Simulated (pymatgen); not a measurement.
# Rb₂KInF₆: X-ray and neutron lines compared

Rb₂KInF₆ in the tetragonal space group I4/m, a = 6.421 Å and c = 9.101 Å. The two patterns below are simulations from the same structure, for X-rays of 0.7749 Å and neutrons of 2.0775 Å (without magnetic scattering). The axis Q = 4π sin θ/λ doesn’t depend on the wavelength, so lines of the same planes stand at the same place.

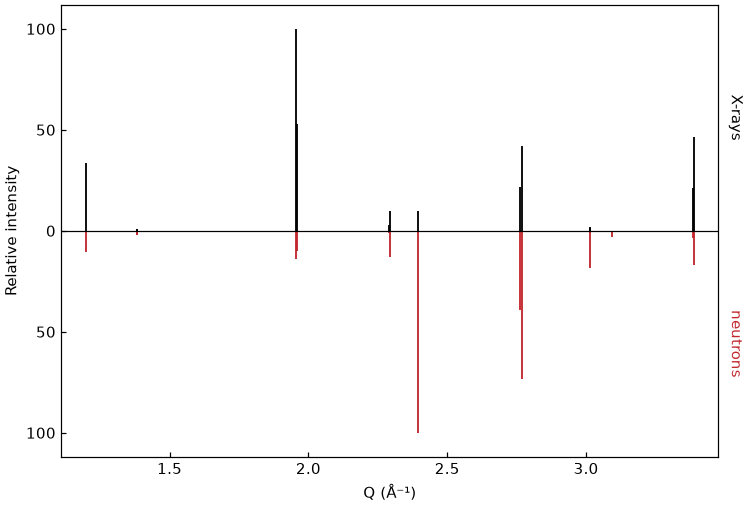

In the range that both cover, (112) (d = 3.214 Å) is the strongest line with X-rays and (202) (d = 2.623 Å) with neutrons. (202) goes from 10 % with X-rays to 100 % with neutrons. (112) goes from 100 % with X-rays to 14 % with neutrons. X-rays scatter from electrons, so In with 49 of them outweighs F with 9, and the atoms' scattering falls off towards high Q. Neutrons scatter from nuclei, without such a fall-off, and with scattering lengths that have nothing to do with the number of electrons: 4.1 fm for In, 7.1 fm for Rb, 3.7 fm for K and 5.7 fm for F. The X-ray pattern was computed with B factors of 0.2 to 0.3 Å², the neutron pattern with the atoms at rest. Both patterns are scaled to their strongest line in the range shown; lines under about 0.5 % are missing.

What the underlying runs cost (pymatgen, KRb2InF6), all on 1 thread of Arm Neoverse N1, shared host:

| run | wall time |
| --- | --- |
| X-ray powder pattern | 1.9 s |
| neutron powder pattern | 1.9 s |
